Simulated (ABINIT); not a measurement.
**RbCl (Pm-3m): G0W0 in ABINIT against the bands in the screening**

Wanted: the cheapest bands in the screening that holds the gap of RbCl (Pm-3m).

Program: ABINIT 10.8.3. Level of theory: LDA and many-body steps on it, plane waves. Results are calculated unless marked as measured.

### Step 1. The starting structure

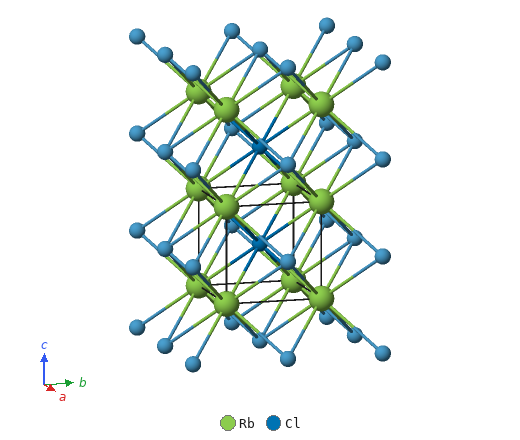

The starting structure, seen slightly off an axis (rubidium green, chlorine blue). 1×1×2 cells are drawn. Some periodic images of atoms are drawn too.

As a file:

```cif
data_structure
_symmetry_space_group_name_H-M 'Pm-3m'
_symmetry_Int_Tables_number 221
_cell_length_a 3.9360
_cell_length_b 3.9360
_cell_length_c 3.9360
_cell_angle_alpha 90.000
_cell_angle_beta 90.000
_cell_angle_gamma 90.000
_cell_volume 60.98
loop_
_atom_site_label
_atom_site_type_symbol
_atom_site_symmetry_multiplicity
_atom_site_Wyckoff_symbol
_atom_site_fract_x
_atom_site_fract_y
_atom_site_fract_z
_atom_site_occupancy
Rb1 Rb 1 a 0.00000 0.00000 0.00000 1
Cl1 Cl 1 b 0.50000 0.50000 0.50000 1
```

The cell and positions are those that the Materials Project relaxed with its own functionals (PBE, PBE+U or r2SCAN), kept fixed. This is not the form that RbCl usually takes at ambient conditions.

### Step 2. Screening, 2×2×2 mesh, 16 bands, screening to 106.1 eV

This step: ABINIT 10.8.3; RPA screening on LDA, plane waves, norm-conserving pseudopotentials.

The RPA dielectric matrix is built and inverted for each q.

run.abi

```
acell 3*1.0 Angstrom
rprim 
  3.935970510000 0.000000000000 0.000000000000
  0.000000000000 3.935970510000 0.000000000000
  0.000000000000 0.000000000000 3.935970510000
ntypat 2
znucl 37 17
natom 2
typat 1 2
xred 
  0.000000000000 0.000000000000 0.000000000000
  0.500000000000 0.500000000000 0.500000000000
pp_dirpath "pseudos"
pseudos "Rb.upf, Cl.upf"
ecut 24
ngkpt 2 2 2
nshiftk 1
shiftk 0 0 0
kptopt 1
chksymbreak 0
istwfk *1
occopt 1
irdwfk 1
optdriver 3
nband 16
ecuteps 3.9
inclvkb 2
awtr 1
symchi 1
indata_prefix "in"
outdata_prefix "out"
tmpdata_prefix "tmp"
```

The run is started by

```bash
$ OMP_NUM_THREADS=1 mpirun -n 4 abinit run.abi > log
```

The program printed:

```text
.Version 10.8.3 of ABINIT. v10.8.2 released Aug 2026.

 Symmetries : space group Pm -3 m (#221); Bravais cP (primitive cubic)
[... echo of the input left out ...]
== DATASET  1 ==================================================================
-   mpi_nproc: 4, omp_nthreads: 1 (-1 if OMP is not activated)

--- !DatasetInfo
iteration_state: {dtset: 1, }
dimensions: {natom: 2, nkpt: 4, mband: 16, nsppol: 1, nspinor: 1, nspden: 1, mpw: 2360, }
cutoff_energies: {ecut:  24.0, pawecutdg:  -1.0, }
electrons: {nelect:   1.60000000E+01, charge:   0.00000000E+00, occopt:   1.00000000E+00, tsmear:   1.00000000E-02, }

 SCREENING: Calculation of the susceptibility and dielectric matrices

 Based on a program developped by R.W. Godby, V. Olevano, G. Onida, and L. Reining.
 Incorporated in ABINIT by V. Olevano, G.-M. Rignanese, and M. Torrent.
.Using double precision arithmetic ; gwpc =  8

[... cell and pseudopotentials left out ...]
--------------------------------------------------------------------------------

 ==== K-mesh for the wavefunctions ====
 Number of points in the irreducible wedge :     4
[... list of points left out ...]
 Together with 48 symmetry operations and time-reversal symmetry
 yields     8 points in the full Brillouin Zone.

 ==== Q-mesh for the screening function ====
 Number of points in the irreducible wedge :     4
[... list of points left out ...]
 Together with 48 symmetry operations and time-reversal symmetry
 yields     8 points in the full Brillouin Zone.

 setmesh: FFT mesh size selected  =    24x   24x   24
          total number of points  =        13824

 vcoul_init : cutoff-mode = AUXILIARY_FUNCTION
 q-points for optical limit:   1
     1)      0.000010    0.000020    0.000030

- screening: taking advantage of time-reversal symmetry
- Maximum band index for partially occupied states nbvw = 8
- Remaining bands to be divided among processors   nbcw = 8
- Number of bands treated by each node ~2

 Number of electrons calculated from density =   16.0000; Expected =   16.0000
 average of density, n =  0.038884
 r_s =    1.8311
 omega_plasma =   19.0213 [eV]

 calculating chi0 at frequencies [eV] :
  1    0.000000E+00    0.000000E+00
  2    0.000000E+00    1.902127E+01

--------------------------------------------------------------------------------
  q-point number  1        q = ( 0.000000, 0.000000, 0.000000) [r.l.u.]
--------------------------------------------------------------------------------
[... chi0 elements left out ...]
 For q-point:  0.000010 0.000020 0.000030
  dielectric constant =   3.0701
  dielectric constant without local fields =   3.3931

  Average fulfillment of the sum rule on Im[epsilon] for q-point    1 :     19.17  [%]
[... wings left out ...]
  q-point number  2        q = ( 0.500000, 0.000000, 0.000000) [r.l.u.]
--------------------------------------------------------------------------------
[... chi0 elements left out ...]
  Average fulfillment of the sum rule on Im[epsilon] for q-point    2 :     36.08  [%]

 [... 2 further q-points ...]
```

Run time: 2 s. Hardware: 4 MPI ranks of Arm Neoverse V2, shared host; peak memory 0.09 GiB; 7.6 s of CPU time.

Numbers from this step:

```yaml
eps_infinity_with_local_fields_on_this_mesh_along_the_program_s_q_direction: 3.070
the_same_without_local_fields: 3.393
plasma_frequency: 19.02 eV
plane_waves_in_the_screening_matrix: 147
```

Local fields lower ε∞ by 10 %. On a Γ-centred mesh this coarse the value itself is usually too large, while a short band sum pulls it down.

### Step 3. 16 bands

The self-energy is evaluated for the states that the input lists, and the levels follow from it, in one-shot runs by the linearised quasiparticle equation.

This step: G0W0 on LDA, plane waves, norm-conserving pseudopotentials.

run.abi, as its differences from that of step 2:

```diff
@@ -23,8 +23,17 @@
 irdwfk 1
-optdriver 3
-nband 16
+optdriver 4
+nband 33
+gwcalctyp 0
+ecutsigx 24
+symsigma 1
+nkptgw 2
+kptgw 
+  0.5000000000 0.5000000000 0.0000000000
+  0.0000000000 0.0000000000 0.0000000000
+bdgw 
+  6 10
+  6 11
 ecuteps 3.9
-inclvkb 2
-awtr 1
-symchi 1
+irdscr 1
+ppmodel 1
 indata_prefix "in"
```

The program printed:

```text
.Version 10.8.3 of ABINIT. v10.8.2 released Aug 2026.

 Symmetries : space group Pm -3 m (#221); Bravais cP (primitive cubic)
[... echo of the input left out ...]
== DATASET  1 ==================================================================
-   mpi_nproc: 4, omp_nthreads: 1 (-1 if OMP is not activated)

--- !DatasetInfo
iteration_state: {dtset: 1, }
dimensions: {natom: 2, nkpt: 4, mband: 33, nsppol: 1, nspinor: 1, nspden: 1, mpw: 2360, }
cutoff_energies: {ecut:  24.0, pawecutdg:  -1.0, }
electrons: {nelect:   1.60000000E+01, charge:   0.00000000E+00, occopt:   1.00000000E+00, tsmear:   1.00000000E-02, }

 SIGMA: Calculation of the GW corrections

 Based on a program developped by R.W. Godby, V. Olevano, G. Onida, and L. Reining.
 Incorporated in ABINIT by V. Olevano, G.-M. Rignanese, and M. Torrent.
.Using double precision arithmetic ; gwpc =  8

[... cell and pseudopotentials left out ...]
--------------------------------------------------------------------------------

 ==== K-mesh for the wavefunctions ====
 Number of points in the irreducible wedge :     4
[... list of points left out ...]
 Together with 48 symmetry operations and time-reversal symmetry
 yields     8 points in the full Brillouin Zone.

 ==== Q-mesh for screening function ====
 Number of points in the irreducible wedge :     4
[... list of points left out ...]
 Together with 48 symmetry operations and time-reversal symmetry
 yields     8 points in the full Brillouin Zone.

 vcoul_init : cutoff-mode = AUXILIARY_FUNCTION
 q-points for optical limit:   1
     1)      0.000010    0.000020    0.000030
 setmesh: FFT mesh size selected  =    36x   36x   36
          total number of points  =        46656

 Number of electrons calculated from density =   16.0000; Expected =   16.0000
 average of density, n =  0.038884
 r_s =    1.8311
 omega_plasma =   19.0213 [eV]

 === KS Band Gaps ===
  >>>> For spin  1
   Minimum direct gap =   4.6201 [eV], located at k-point      :   0.0000  0.0000  0.0000
   Fundamental gap    =   4.5235 [eV], Top of valence bands at :   0.5000  0.5000  0.0000
                                       Bottom of conduction at :   0.0000  0.0000  0.0000
 SIGMA fundamental parameters:
 PLASMON POLE MODEL  1
 number of plane-waves for SigmaX                 2325
 number of plane-waves for SigmaC and W            147
 number of plane-waves for wavefunctions          2325
 number of bands                                    33
 number of independent spin polarizations            1
 number of spinorial components                      1
 number of k-points in IBZ                           4
 number of q-points in IBZ                           4
 number of symmetry operations                      48
 number of k-points in BZ                            8
 number of q-points in BZ                            8
 number of frequencies for dSigma/dE                 9
 frequency step for dSigma/dE [eV]                0.25
 number of omega for Sigma on real axis              0
 max omega for Sigma on real axis  [eV]           0.00
 zcut for avoiding poles [eV]                     0.10

 EPSILON^-1 parameters (SCR file):
 dimension of the eps^-1 matrix on file            147
 dimension of the eps^-1 matrix used               147
 number of plane-waves for wavefunctions          2325
 number of bands                                    16
 number of q-points in IBZ                           4
 number of frequencies                               2
 number of real frequencies                          1
 number of imag frequencies                          1

 matrix elements of self-energy operator (all in [eV])

 Perturbative Calculation

--- !SelfEnergy_ee
iteration_state: {dtset: 1, }
kpoint     : [   0.500,    0.500,    0.000, ]
spin       : 1
KS_gap     :    5.838
QP_gap     :    9.027
Delta_QP_KS:    3.189
data: !SigmaeeData |
     Band     E0 <VxcDFT>   SigX SigC(E0)      Z dSigC/dE  Sig(E)    E-E0       E
        6  -1.325 -13.412 -17.767   2.836   0.811  -0.232 -14.644  -1.232  -2.557
        7  -1.325 -13.412 -17.767   2.836   0.811  -0.232 -14.644  -1.232  -2.557
        8  -0.461 -14.135 -18.527   2.938   0.811  -0.233 -15.315  -1.180  -1.641
        9   5.377  -8.187  -3.322  -2.534   0.862  -0.160  -6.178   2.009   7.386
       10   6.177  -8.822  -3.834  -2.467   0.861  -0.161  -6.651   2.171   8.348

--- !SelfEnergy_ee
iteration_state: {dtset: 1, }
kpoint     : [   0.000,    0.000,    0.000, ]
spin       : 1
KS_gap     :    4.620
QP_gap     :    7.698
Delta_QP_KS:    3.078
data: !SigmaeeData |
     Band     E0 <VxcDFT>   SigX SigC(E0)      Z dSigC/dE  Sig(E)    E-E0       E
        6  -0.557 -14.071 -18.435   2.910   0.812  -0.232 -15.251  -1.179  -1.737
        7  -0.557 -14.071 -18.435   2.910   0.812  -0.232 -15.251  -1.179  -1.737
        8  -0.557 -14.071 -18.435   2.910   0.812  -0.232 -15.251  -1.179  -1.737
        9   4.063  -8.425  -3.597  -2.620   0.860  -0.163  -6.526   1.899   5.962
       10   5.467  -8.181  -3.334  -2.458   0.863  -0.159  -6.120   2.061   7.528
       11   5.467  -8.181  -3.334  -2.458   0.863  -0.159  -6.120   2.061   7.528

== END DATASET(S) ==============================================================
================================================================================

 -outvars: echo values of variables after computation  --------
           etotal      0.0000000000E+00
            nband          33
             nkpt           4
          spgroup         221
 [... the other variables as echoed above ...]

 Calculation completed.
```

Elapsed: 2.4 s, on 4 MPI ranks; peak memory 0.11 GiB.

This step gave:

* G0W0 gap on the points computed: 7.603 eV
* starting gap on the mesh: 4.524 eV
* k of the valence top: 0.5, 0.5, 0
* k of the conduction bottom: 0, 0, 0
* Z at the valence top: 0.811
* Z at the conduction bottom: 0.86
* least direct G0W0 gap on the computed points: 7.699 eV

The gap on the mesh goes from 4.52 eV to 7.60 eV, a correction of +3.08 eV.

### Step 4. Screening, 2×2×2 mesh, 33 bands, screening to 106.1 eV

This step: RPA screening on LDA, plane waves, norm-conserving pseudopotentials.

run.abi, as its differences from that of step 3:

```diff
@@ -23,17 +23,8 @@
 irdwfk 1
-optdriver 4
+optdriver 3
 nband 33
-gwcalctyp 0
-ecutsigx 24
-symsigma 1
-nkptgw 2
-kptgw 
-  0.5000000000 0.5000000000 0.0000000000
-  0.0000000000 0.0000000000 0.0000000000
-bdgw 
-  6 10
-  6 11
 ecuteps 3.9
-irdscr 1
-ppmodel 1
+inclvkb 2
+awtr 1
+symchi 1
 indata_prefix "in"
```

The program printed:

```text
.Version 10.8.3 of ABINIT. v10.8.2 released Aug 2026.

 Symmetries : space group Pm -3 m (#221); Bravais cP (primitive cubic)
[... echo of the input left out ...]
== DATASET  1 ==================================================================
-   mpi_nproc: 4, omp_nthreads: 1 (-1 if OMP is not activated)

--- !DatasetInfo
iteration_state: {dtset: 1, }
dimensions: {natom: 2, nkpt: 4, mband: 33, nsppol: 1, nspinor: 1, nspden: 1, mpw: 2360, }
cutoff_energies: {ecut:  24.0, pawecutdg:  -1.0, }
electrons: {nelect:   1.60000000E+01, charge:   0.00000000E+00, occopt:   1.00000000E+00, tsmear:   1.00000000E-02, }

 SCREENING: Calculation of the susceptibility and dielectric matrices

 Based on a program developped by R.W. Godby, V. Olevano, G. Onida, and L. Reining.
 Incorporated in ABINIT by V. Olevano, G.-M. Rignanese, and M. Torrent.
.Using double precision arithmetic ; gwpc =  8

[... cell and pseudopotentials left out ...]
--------------------------------------------------------------------------------

 ==== K-mesh for the wavefunctions ====
 Number of points in the irreducible wedge :     4
[... list of points left out ...]
 Together with 48 symmetry operations and time-reversal symmetry
 yields     8 points in the full Brillouin Zone.

 ==== Q-mesh for the screening function ====
 Number of points in the irreducible wedge :     4
[... list of points left out ...]
 Together with 48 symmetry operations and time-reversal symmetry
 yields     8 points in the full Brillouin Zone.

 setmesh: FFT mesh size selected  =    24x   24x   24
          total number of points  =        13824

 vcoul_init : cutoff-mode = AUXILIARY_FUNCTION
 q-points for optical limit:   1
     1)      0.000010    0.000020    0.000030

- screening: taking advantage of time-reversal symmetry
- Maximum band index for partially occupied states nbvw = 8
- Remaining bands to be divided among processors   nbcw = 25
- Number of bands treated by each node ~6

 Number of electrons calculated from density =   16.0000; Expected =   16.0000
 average of density, n =  0.038884
 r_s =    1.8311
 omega_plasma =   19.0213 [eV]

 calculating chi0 at frequencies [eV] :
  1    0.000000E+00    0.000000E+00
  2    0.000000E+00    1.902127E+01

--------------------------------------------------------------------------------
  q-point number  1        q = ( 0.000000, 0.000000, 0.000000) [r.l.u.]
--------------------------------------------------------------------------------
[... chi0 elements left out ...]
 For q-point:  0.000010 0.000020 0.000030
  dielectric constant =   3.1266
  dielectric constant without local fields =   3.6157

  Average fulfillment of the sum rule on Im[epsilon] for q-point    1 :     47.42  [%]
[... wings left out ...]
  q-point number  2        q = ( 0.500000, 0.000000, 0.000000) [r.l.u.]
--------------------------------------------------------------------------------
[... chi0 elements left out ...]
  Average fulfillment of the sum rule on Im[epsilon] for q-point    2 :     63.95  [%]

 [... 2 further q-points ...]
```

Elapsed: 2.2 s, on 4 MPI ranks; peak memory 0.09 GiB.

This step gave:

| Quantity | Value |
| --- | --- |
| ε∞ with local fields, on this mesh, along the program's q direction | 3.127 |
| the same without local fields | 3.616 |
| plasma frequency | 19.02 eV |
| plane waves in the screening matrix | 147 |

(Part 1 of 2 ends here.)

[Paths, hosts, dates, memory and timing lines, banners, echoed tables and standing remarks are left out of the program output.]

[Logs are printed without paths, hosts, clocks, repeated set-up lines and the standing remarks that a program may print on its own settings, such as how far it seeks lower states.]

[Runs of the session that timed out or met a known fault of the program may be left out.]

[Hosts, paths, dates, database ids (printed as entryN), source tags and the programs' standing remarks are cut or masked in the printed files.]

[G0W0 gaps are taken among the corrected bands and points alone; a level outside them can change the order at an edge.]

[Where the unnamed code stands beside ABINIT at settings called matched, ABINIT's density can come from a denser mesh and the files from another edition; pairs whose starting gaps differed by over 0.03 eV were left out, so agreement reads better than it is.]
